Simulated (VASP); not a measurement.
Run report: MgI₂, molecular dynamics (part 1 of 6)

- system: MgI₂ (18 atoms in the cell)
- method: Kohn-Sham DFT of a periodic cell, LDA, VASP PAW LDA potentials, recommended, no spin polarisation (VASP 6.6.1)

The structure derives from an entry of the Crystallography Open Database. It belongs to a series of runs on one base structure; here: dynamics from the last frame of the run before.

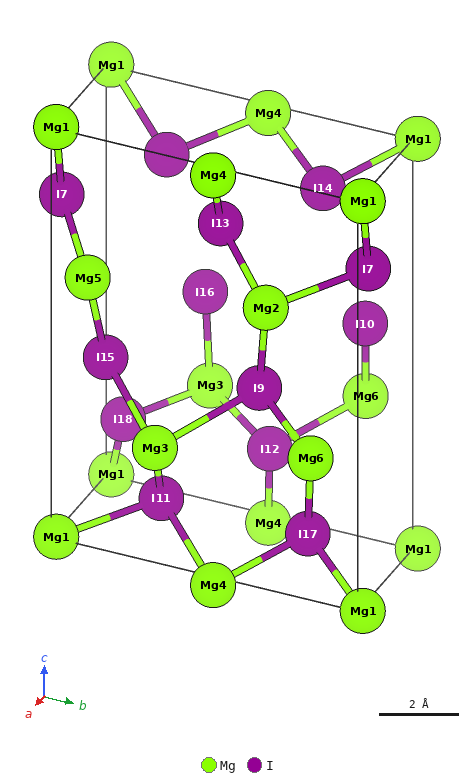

*The input geometry (ball-and-stick view of the cell of the calculation, set on other vectors, seen slightly off an axis; atoms are numbered from 1 in the order of the input). An atom can appear more than once, as a periodic image.*

### INCAR
```
SYSTEM = MgI2
PREC = Accurate
ENCUT = 520
EDIFF = 1E-5
ISMEAR = -1
SIGMA = 0.05
LREAL = Auto
LASPH = .TRUE.
NELM = 100
ALGO = Normal
ISIF = 2
LWAVE = .FALSE.
LCHARG = .FALSE.
GGA = CA
NBANDS = 63
IBRION = 0
NSW = 40
POTIM = 2.0
TEBEG = 1170.0
TEEND = 1170.0
ISYM = 0
NELMIN = 4
RANDOM_SEED = 33246 0 0
MDALGO = 2
SMASS = 0
```

### KPOINTS
```
regular mesh
0
G
  1 1 1
  0 0 0
```

### POSCAR
```
MgI2
1.0
    8.1239420242      0.0000000000      0.0000000000
   -6.0929565182     10.5533103839      0.0000000000
    0.0000000000      0.0000000000      6.7503286385
Mg I
6 12
Direct
    0.0121071600      0.0003851100      0.0262684400
    0.0133571200      0.3245621400      0.0630722000
    0.0588090300      0.7208591900      0.0025209400
    0.5491840200      0.0172015000     -0.0202622400
    0.4640365200      0.3571986900      0.0685831000
    0.5003877800      0.6587196600      0.0258927800
    0.1932008700      0.2198349100      0.3409445700
    0.3786958100      0.1451317100      0.7984692100
    0.1931078100      0.5628550900      0.2728683700
    0.3214119100      0.4359179900      0.7756254100
    0.2007889600      0.8933762600      0.2905940500
    0.3715787900      0.7921042500      0.7444767600
    0.6883139700      0.1909372900      0.3084125400
    0.8782715400      0.1263912200      0.7499809200
    0.7076411700      0.5826440800      0.2924146800
    0.8162955700      0.4585412900      0.8085906500
    0.6780111600      0.8854191200      0.2494539700
    0.9076729600      0.8014295800      0.7168125100
```

Machine: 1 thread of Intel Xeon @ 2.50GHz (Skylake/Cascade Lake), 64 GiB of memory available, shared host.

Command:
```bash
cat potpaw_LDA.64/Mg/POTCAR potpaw_LDA.64/I/POTCAR > POTCAR
mpirun -np 1 vasp_gam > vasp.out
```

### OSZICAR
```
N       E                     dE             d eps       ncg     rms          rms(c)
DAV:   1     0.761768271847E+03    0.76177E+03   -0.39373E+04   126   0.130E+03
DAV:   2     0.509260185042E+02   -0.71084E+03   -0.66878E+03   196   0.207E+02
DAV:   3    -0.485008795910E+02   -0.99427E+02   -0.98674E+02   156   0.843E+01
DAV:   4    -0.521237370499E+02   -0.36229E+01   -0.36175E+01   148   0.179E+01
DAV:   5    -0.522339598917E+02   -0.11022E+00   -0.11020E+00   164   0.362E+00    0.104E+01
DAV:   6    -0.510451468805E+02    0.11888E+01   -0.13884E+00   133   0.300E+00    0.733E+00
DAV:   7    -0.507576431797E+02    0.28750E+00   -0.14656E+00   148   0.319E+00    0.161E+00
DAV:   8    -0.507339113334E+02    0.23732E-01   -0.24312E-01   133   0.138E+00    0.147E+00
DAV:   9    -0.507322614863E+02    0.16498E-02   -0.90178E-03   156   0.303E-01    0.945E-01
DAV:  10    -0.507302843559E+02    0.19771E-02   -0.34094E-03   133   0.145E-01    0.468E-01
DAV:  11    -0.507298337321E+02    0.45062E-03   -0.14466E-03   148   0.103E-01    0.142E-01
DAV:  12    -0.507298044891E+02    0.29243E-04   -0.13317E-04   156   0.355E-02    0.926E-02
DAV:  13    -0.507297942652E+02    0.10224E-04   -0.29013E-05   124   0.172E-02    0.480E-02
DAV:  14    -0.507297838339E+02    0.10431E-04   -0.20494E-05   116   0.182E-02    0.301E-02
DAV:  15    -0.507297824049E+02    0.14290E-05   -0.20531E-05   100   0.151E-02
      1 T=  1172. E= -.48154154E+02 F= -.50729782E+02 E0= -.50729782E+02  EK= 0.25756E+01 SP= 0.00E+00 SK= 0.00E+00
       N       E                     dE             d eps       ncg     rms          rms(c)
DAV:   1    -0.507406825482E+02   -0.10899E-01   -0.90716E-01   126   0.272E+00    0.624E-01
DAV:   2    -0.507449259093E+02   -0.42434E-02   -0.49739E-02   148   0.679E-01    0.180E-01
DAV:   3    -0.507447710639E+02    0.15485E-03   -0.10592E-03   148   0.118E-01    0.136E-01
DAV:   4    -0.507446889089E+02    0.82155E-04   -0.13663E-04   148   0.422E-02    0.737E-02
DAV:   5    -0.507446581488E+02    0.30760E-04   -0.83773E-05   148   0.402E-02    0.157E-02
DAV:   6    -0.507446618333E+02   -0.36846E-05   -0.60425E-05   140   0.211E-02
      2 T=  1177. E= -.48158733E+02 F= -.50744662E+02 E0= -.50744662E+02  EK= 0.25858E+01 SP= 0.12E-03 SK= 0.46E-06
       N       E                     dE             d eps       ncg     rms          rms(c)
DAV:   1    -0.507540641171E+02   -0.94060E-02   -0.52125E-04   158   0.120E+00    0.106E-01
DAV:   2    -0.507543064014E+02   -0.24228E-03   -0.26737E-03   126   0.169E-01    0.453E-02
DAV:   3    -0.507543013699E+02    0.50315E-05   -0.41170E-05   148   0.238E-02    0.309E-02
DAV:   4    -0.507542982839E+02    0.30860E-05   -0.63671E-06    84   0.830E-03
      3 T=  1181. E= -.48158691E+02 F= -.50754298E+02 E0= -.50754298E+02  EK= 0.25950E+01 SP= 0.63E-03 SK= 0.48E-05
       N       E                     dE             d eps       ncg     rms          rms(c)
DAV:   1    -0.507587298903E+02   -0.44285E-02   -0.20826E-05    86   0.120E+00    0.634E-02
DAV:   2    -0.507587350996E+02   -0.52094E-05   -0.14740E-04   140   0.409E-02    0.530E-02
DAV:   3    -0.507587318840E+02    0.32156E-05   -0.13727E-05    93   0.120E-02    0.187E-02
DAV:   4    -0.507587317473E+02    0.13670E-06   -0.37276E-06    84   0.705E-03
      4 T=  1182. E= -.48158686E+02 F= -.50758732E+02 E0= -.50758732E+02  EK= 0.25983E+01 SP= 0.18E-02 SK= 0.17E-04
       N       E                     dE             d eps       ncg     rms          rms(c)
DAV:   1    -0.507580916779E+02    0.64021E-03   -0.76908E-06   116   0.120E+00    0.190E-02
DAV:   2    -0.507581024417E+02   -0.10764E-04   -0.13207E-04   148   0.386E-02    0.251E-02
DAV:   3    -0.507581024503E+02   -0.85474E-08   -0.37242E-06    84   0.684E-03    0.216E-02
DAV:   4    -0.507581019799E+02    0.47033E-06   -0.76282E-07    84   0.334E-03
      5 T=  1181. E= -.48158693E+02 F= -.50758102E+02 E0= -.50758102E+02  EK= 0.25958E+01 SP= 0.36E-02 SK= 0.37E-04
       N       E                     dE             d eps       ncg     rms          rms(c)
DAV:   1    -0.507526379491E+02    0.54645E-02   -0.60383E-06    70   0.120E+00    0.311E-02
DAV:   2    -0.507526515164E+02   -0.13567E-04   -0.15355E-04   140   0.372E-02    0.292E-02
DAV:   3    -0.507526494805E+02    0.20359E-05   -0.32312E-06    92   0.695E-03    0.230E-02
DAV:   4    -0.507526477347E+02    0.17457E-05   -0.83391E-06    84   0.963E-03
      6 T=  1178. E= -.48158696E+02 F= -.50752648E+02 E0= -.50752648E+02  EK= 0.25879E+01 SP= 0.60E-02 SK= 0.59E-04
       N       E                     dE             d eps       ncg     rms          rms(c)
DAV:   1    -0.507425725244E+02    0.10077E-01   -0.10672E-05   108   0.120E+00    0.314E-02
DAV:   2    -0.507425904886E+02   -0.17964E-04   -0.20452E-04   141   0.421E-02    0.414E-02
DAV:   3    -0.507425901861E+02    0.30243E-06   -0.46648E-06    84   0.760E-03    0.378E-02
DAV:   4    -0.507425891456E+02    0.10406E-05   -0.13421E-06    84   0.493E-03
      7 T=  1172. E= -.48158664E+02 F= -.50742589E+02 E0= -.50742589E+02  EK= 0.25749E+01 SP= 0.89E-02 SK= 0.73E-04
       N       E                     dE             d eps       ncg     rms          rms(c)
DAV:   1    -0.507282141299E+02    0.14376E-01   -0.38192E-05   142   0.121E+00    0.549E-02
DAV:   2    -0.507282438129E+02   -0.29683E-04   -0.35588E-04   140   0.494E-02    0.607E-02
DAV:   3    -0.507282400154E+02    0.37975E-05   -0.72953E-06    77   0.102E-02    0.529E-02
DAV:   4    -0.507282335122E+02    0.65032E-05   -0.18137E-05   100   0.144E-02
      8 T=  1164. E= -.48158680E+02 F= -.50728234E+02 E0= -.50728234E+02  EK= 0.25575E+01 SP= 0.12E-01 SK= 0.70E-04
       N       E                     dE             d eps       ncg     rms          rms(c)
DAV:   1    -0.507096606803E+02    0.18579E-01   -0.73043E-05   166   0.121E+00    0.519E-02
DAV:   2    -0.507097160670E+02   -0.55387E-04   -0.59533E-04   133   0.643E-02    0.898E-02
DAV:   3    -0.507097208347E+02   -0.47677E-05   -0.76878E-06   100   0.112E-02    0.951E-02
DAV:   4    -0.507097029632E+02    0.17871E-04   -0.97365E-06    77   0.156E-02    0.667E-02
DAV:   5    -0.507097030481E+02   -0.84843E-07   -0.12274E-04   140   0.322E-02    0.332E-02
DAV:   6    -0.507097005664E+02    0.24817E-05   -0.23714E-05    93   0.172E-02
      9 T=  1154. E= -.48158672E+02 F= -.50709701E+02 E0= -.50709701E+02  EK= 0.25363E+01 SP= 0.15E-01 SK= 0.47E-04
       N       E                     dE             d eps       ncg     rms          rms(c)
DAV:   1    -0.506871908926E+02    0.22512E-01   -0.10593E-05    78   0.121E+00    0.566E-02
DAV:   2    -0.506871962509E+02   -0.53582E-05   -0.18599E-04   140   0.461E-02    0.581E-02
DAV:   3    -0.506871951817E+02    0.10692E-05   -0.16076E-05    93   0.125E-02    0.410E-02
DAV:   4    -0.506871942517E+02    0.92995E-06   -0.36493E-06    84   0.642E-03
     10 T=  1143. E= -.48158683E+02 F= -.50687194E+02 E0= -.50687194E+02  EK= 0.25120E+01 SP= 0.17E-01 SK= 0.14E-04
       N       E                     dE             d eps       ncg     rms          rms(c)
DAV:   1    -0.506608294462E+02    0.26366E-01   -0.77395E-06    70   0.121E+00    0.314E-02
DAV:   2    -0.506608368325E+02   -0.73863E-05   -0.11693E-04   133   0.380E-02    0.273E-02
DAV:   3    -0.506608366770E+02    0.15547E-06   -0.49961E-06    84   0.806E-03    0.174E-02
DAV:   4    -0.506608364366E+02    0.24041E-06   -0.13267E-06    77   0.414E-03
     11 T=  1131. E= -.48158679E+02 F= -.50660836E+02 E0= -.50660836E+02  EK= 0.24852E+01 SP= 0.17E-01 SK= 0.14E-05
       N       E                     dE             d eps       ncg     rms          rms(c)
DAV:   1    -0.506307537310E+02    0.30083E-01   -0.47216E-06    70   0.121E+00    0.168E-02
DAV:   2    -0.506307641644E+02   -0.10433E-04   -0.10633E-04   156   0.328E-02    0.223E-02
DAV:   3    -0.506307634430E+02    0.72141E-06   -0.15317E-06    77   0.539E-03    0.200E-02
DAV:   4    -0.506307621383E+02    0.13047E-05   -0.30363E-06    84   0.676E-03
     12 T=  1118. E= -.48158718E+02 F= -.50630762E+02 E0= -.50630762E+02  EK= 0.24566E+01 SP= 0.15E-01 SK= 0.64E-04
       N       E                     dE             d eps       ncg     rms          rms(c)
DAV:   1    -0.505969526734E+02    0.33811E-01   -0.12496E-05    78   0.121E+00    0.165E-02
DAV:   2    -0.505969676360E+02   -0.14963E-04   -0.15202E-04   133   0.358E-02    0.346E-02
DAV:   3    -0.505969672012E+02    0.43476E-06   -0.17662E-06    84   0.565E-03    0.333E-02
DAV:   4    -0.505969651494E+02    0.20518E-05   -0.18217E-06    70   0.602E-03
     13 T=  1104. E= -.48158747E+02 F= -.50596965E+02 E0= -.50596965E+02  EK= 0.24270E+01 SP= 0.11E-01 SK= 0.29E-03
       N       E                     dE             d eps       ncg     rms          rms(c)
DAV:   1    -0.505592782776E+02    0.37689E-01   -0.20522E-05   108   0.121E+00    0.235E-02
DAV:   2    -0.505593126539E+02   -0.34376E-04   -0.34959E-04   133   0.465E-02    0.595E-02
DAV:   3    -0.505593152987E+02   -0.26447E-05   -0.31220E-06    84   0.738E-03    0.644E-02
DAV:   4    -0.505593025477E+02    0.12751E-04   -0.10870E-05    77   0.170E-02    0.380E-02
DAV:   5    -0.505593049537E+02   -0.24059E-05   -0.57495E-05   132   0.203E-02
     14 T=  1091. E= -.48158762E+02 F= -.50559305E+02 E0= -.50559305E+02  EK= 0.23968E+01 SP= 0.29E-02 SK= 0.77E-03
       N       E                     dE             d eps       ncg     rms          rms(c)
DAV:   1    -0.505175831946E+02    0.41719E-01   -0.25767E-05   102   0.120E+00    0.373E-02
DAV:   2    -0.505175927317E+02   -0.95372E-05   -0.19183E-04   141   0.466E-02    0.582E-02
DAV:   3    -0.505175927461E+02   -0.14353E-07   -0.63654E-06    84   0.875E-03    0.542E-02
DAV:   4    -0.505175940165E+02   -0.12704E-05   -0.13778E-06    70   0.569E-03
     15 T=  1077. E= -.48158815E+02 F= -.50517594E+02 E0= -.50517594E+02  EK= 0.23664E+01 SP= -.93E-02 SK= 0.17E-02
       N       E                     dE             d eps       ncg     rms          rms(c)
DAV:   1    -0.504717222298E+02    0.45871E-01   -0.11545E-05    84   0.120E+00    0.104E-01
DAV:   2    -0.504717177837E+02    0.44461E-05   -0.19890E-04   126   0.452E-02    0.838E-02
DAV:   3    -0.504717028486E+02    0.14935E-04   -0.57820E-05   132   0.231E-02    0.431E-02
DAV:   4    -0.504717031122E+02   -0.26362E-06   -0.16471E-05    78   0.121E-02
     16 T=  1063. E= -.48158813E+02 F= -.50471703E+02 E0= -.50471703E+02  EK= 0.23363E+01 SP= -.27E-01 SK= 0.31E-02
       N       E                     dE             d eps       ncg     rms          rms(c)
DAV:   1    -0.504216528850E+02    0.50050E-01   -0.34463E-05   142   0.120E+00    0.110E-01
DAV:   2    -0.504216422556E+02    0.10629E-04   -0.21967E-04   148   0.453E-02    0.918E-02
DAV:   3    -0.504216264417E+02    0.15814E-04   -0.11732E-04   140   0.323E-02    0.350E-02
DAV:   4    -0.504216278544E+02   -0.14128E-05   -0.25295E-05   100   0.174E-02
     17 T=  1050. E= -.48158853E+02 F= -.50421628E+02 E0= -.50421628E+02  EK= 0.23070E+01 SP= -.50E-01 SK= 0.54E-02
       N       E                     dE             d eps       ncg     rms          rms(c)
DAV:   1    -0.503673053248E+02    0.54321E-01   -0.57280E-06    84   0.119E+00    0.353E-02
DAV:   2    -0.503673204353E+02   -0.15110E-04   -0.17043E-04   140   0.405E-02    0.265E-02
DAV:   3    -0.503673198321E+02    0.60317E-06   -0.32548E-06    84   0.826E-03    0.206E-02
DAV:   4    -0.503673192342E+02    0.59789E-06   -0.31461E-06    84   0.646E-03
     18 T=  1037. E= -.48158910E+02 F= -.50367319E+02 E0= -.50367319E+02  EK= 0.22789E+01 SP= -.79E-01 SK= 0.85E-02
       N       E                     dE             d eps       ncg     rms          rms(c)
DAV:   1    -0.503088975630E+02    0.58422E-01   -0.13233E-05    70   0.118E+00    0.403E-02
DAV:   2    -0.503089083252E+02   -0.10762E-04   -0.15132E-04   148   0.378E-02    0.268E-02
DAV:   3    -0.503089045578E+02    0.37674E-05   -0.70117E-06    84   0.100E-02    0.177E-02
DAV:   4    -0.503089035471E+02    0.10107E-05   -0.11369E-05    84   0.980E-03
     19 T=  1025. E= -.48158914E+02 F= -.50308904E+02 E0= -.50308904E+02  EK= 0.22528E+01 SP= -.12E+00 SK= 0.13E-01
       N       E                     dE             d eps       ncg     rms          rms(c)
DAV:   1    -0.502468655238E+02    0.62039E-01   -0.10305E-05    70   0.118E+00    0.145E-02
DAV:   2    -0.502468826733E+02   -0.17150E-04   -0.17441E-04   156   0.379E-02    0.365E-02
DAV:   3    -0.502468827694E+02   -0.96096E-07   -0.24891E-06    77   0.637E-03    0.361E-02
DAV:   4    -0.502468828414E+02   -0.71924E-07   -0.45357E-07    84   0.270E-03
     20 T=  1015. E= -.48158869E+02 F= -.50246883E+02 E0= -.50246883E+02  EK= 0.22297E+01 SP= -.16E+00 SK= 0.19E-01
       N       E                     dE             d eps       ncg     rms          rms(c)
DAV:   1    -0.501821150564E+02    0.64768E-01   -0.29766E-05   110   0.118E+00    0.709E-02
DAV:   2    -0.501821230744E+02   -0.80180E-05   -0.24993E-04   141   0.390E-02    0.211E-02
DAV:   3    -0.501821226624E+02    0.41201E-06   -0.15412E-05    84   0.133E-02    0.497E-03
DAV:   4    -0.501821227915E+02   -0.12911E-06   -0.28360E-06    77   0.616E-03
     21 T=  1006. E= -.48158759E+02 F= -.50182123E+02 E0= -.50182123E+02  EK= 0.22107E+01 SP= -.21E+00 SK= 0.26E-01
       N       E                     dE             d eps       ncg     rms          rms(c)
DAV:   1    -0.501160284493E+02    0.66094E-01   -0.33639E-05   134   0.117E+00    0.817E-02
DAV:   2    -0.501160348882E+02   -0.64389E-05   -0.30082E-04   140   0.422E-02    0.477E-02
DAV:   3    -0.501160356779E+02   -0.78968E-06   -0.40412E-05   148   0.172E-02    0.821E-03
DAV:   4    -0.501160354786E+02    0.19930E-06   -0.18045E-06    84   0.546E-03
     22 T=  1000. E= -.48158665E+02 F= -.50116035E+02 E0= -.50116035E+02  EK= 0.21976E+01 SP= -.27E+00 SK= 0.35E-01
       N       E                     dE             d eps       ncg     rms          rms(c)
DAV:   1    -0.500503611920E+02    0.65674E-01   -0.39493E-05   134   0.117E+00    0.326E-02
DAV:   2    -0.500503860984E+02   -0.24906E-04   -0.28312E-04   140   0.394E-02    0.230E-02
DAV:   3    -0.500503860453E+02    0.53122E-07   -0.70332E-06    77   0.946E-03    0.992E-03
DAV:   4    -0.500503860431E+02    0.21555E-08   -0.14003E-06    84   0.418E-03
     23 T=   998. E= -.48158557E+02 F= -.50050386E+02 E0= -.50050386E+02  EK= 0.21926E+01 SP= -.35E+00 SK= 0.45E-01
       N       E                     dE             d eps       ncg     rms          rms(c)
DAV:   1    -0.499872992661E+02    0.63087E-01   -0.44167E-06    70   0.116E+00    0.956E-03
DAV:   2    -0.499873127778E+02   -0.13512E-04   -0.13952E-04   148   0.302E-02    0.828E-03
DAV:   3    -0.499873127446E+02    0.33200E-07   -0.15546E-06    77   0.519E-03    0.648E-03
DAV:   4    -0.499873126198E+02    0.12477E-06   -0.49206E-07    84   0.262E-03
     24 T=  1000. E= -.48158408E+02 F= -.49987313E+02 E0= -.49987313E+02  EK= 0.21981E+01 SP= -.43E+00 SK= 0.57E-01
       N       E                     dE             d eps       ncg     rms          rms(c)
DAV:   1    -0.499292825716E+02    0.58030E-01   -0.92105E-05   174   0.116E+00    0.118E-02
DAV:   2    -0.499293092657E+02   -0.26694E-04   -0.27158E-04   148   0.383E-02    0.971E-03
DAV:   3    -0.499293091967E+02    0.69018E-07   -0.28196E-06   100   0.638E-03    0.788E-03
DAV:   4    -0.499293090004E+02    0.19633E-06   -0.96792E-07    84   0.362E-03
     25 T=  1009. E= -.48158183E+02 F= -.49929309E+02 E0= -.49929309E+02  EK= 0.22170E+01 SP= -.52E+00 SK= 0.69E-01
       N       E                     dE             d eps       ncg     rms          rms(c)
DAV:   1    -0.498791611266E+02    0.50148E-01   -0.95866E-06    70   0.116E+00    0.776E-03
DAV:   2    -0.498791837190E+02   -0.22592E-04   -0.23022E-04   148   0.318E-02    0.149E-02
DAV:   3    -0.498791837184E+02    0.58844E-09   -0.22922E-06    77   0.558E-03    0.137E-02
DAV:   4    -0.498791835518E+02    0.16658E-06   -0.50003E-07    84   0.259E-03
     26 T=  1025. E= -.48157890E+02 F= -.49879184E+02 E0= -.49879184E+02  EK= 0.22523E+01 SP= -.61E+00 SK= 0.82E-01
       N       E                     dE             d eps       ncg     rms          rms(c)
DAV:   1    -0.498398079414E+02    0.39376E-01   -0.56412E-06    70   0.116E+00    0.106E-02
DAV:   2    -0.498398188421E+02   -0.10901E-04   -0.11457E-04   140   0.290E-02    0.173E-02
DAV:   3    -0.498398184461E+02    0.39596E-06   -0.15010E-06    84   0.523E-03    0.169E-02
DAV:   4    -0.498398179684E+02    0.47774E-06   -0.59209E-07    84   0.288E-03
     27 T=  1050. E= -.48157653E+02 F= -.49839818E+02 E0= -.49839818E+02  EK= 0.23069E+01 SP= -.72E+00 SK= 0.94E-01
       N       E                     dE             d eps       ncg     rms          rms(c)
DAV:   1    -0.498136823099E+02    0.26136E-01   -0.78423E-06    70   0.116E+00    0.119E-02
DAV:   2    -0.498137031485E+02   -0.20839E-04   -0.22385E-04   141   0.360E-02    0.296E-02
DAV:   3    -0.498137029672E+02    0.18132E-06   -0.27904E-06    84   0.664E-03    0.313E-02
DAV:   4    -0.498137039572E+02   -0.99003E-06   -0.62680E-07    77   0.317E-03
     28 T=  1085. E= -.48157406E+02 F= -.49813704E+02 E0= -.49813704E+02  EK= 0.23833E+01 SP= -.83E+00 SK= 0.10E+00
       N       E                     dE             d eps       ncg     rms          rms(c)
```

The LDA dynamics run behind this (18 atoms in its input) needed 17 min of wall time on one MPI rank of Intel Xeon Platinum 8259CL (Skylake/Cascade Lake). The machine was shared, so the time is rough.
